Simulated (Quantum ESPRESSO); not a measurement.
# Counting the atoms in a cell of LaSe

LaSe, cubic, space group Fm3̄m (No. 225), a = 6.017 Å. The picture shows the structure after relaxing cell and atoms with PBEsol in Quantum ESPRESSO.

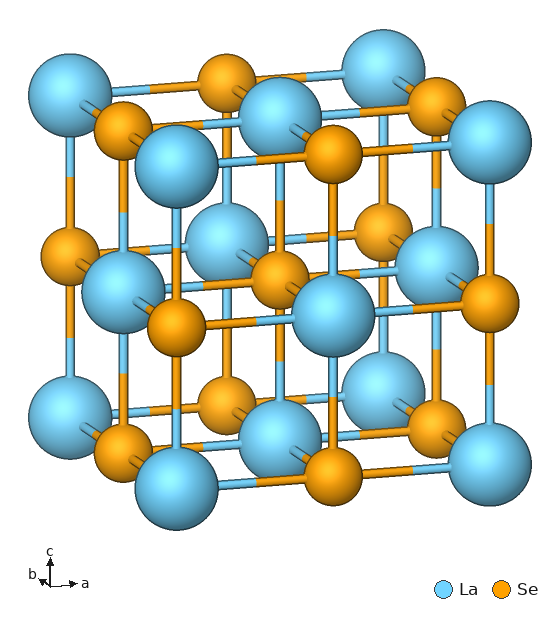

An atom on a face belongs half to this cell, one on an edge a quarter and one at a corner an eighth, since the neighbouring cells share it. That gives:

| element | place | drawn | share of each | atoms |
| --- | --- | --- | --- | --- |
| La | at a corner | 8 | 1/8 | 1 |
| La | on a face | 6 | 1/2 | 3 |
| Se | on an edge | 12 | 1/4 | 3 |
| Se | inside | 1 | 1 | 1 |

So the cell holds 4 La and 4 Se, which is four formula units of LaSe.

Its volume is 217.86 Å³ and the atoms in it weigh 871.51 u, so the density is 871.51 × 1.6605 / 217.86 = 6.64 g/cm³.

The run (Quantum ESPRESSO's pw.x, cell relaxation, PBEsol, LaSe, 2 atoms, k-mesh 8×8×8, cutoff 1496.6 eV) took 3.5 min on 8 MPI ranks of Intel Xeon at 2.50GHz (Skylake/Cascade Lake), shared host.

[This study's Quantum ESPRESSO runs used version 7.5.]
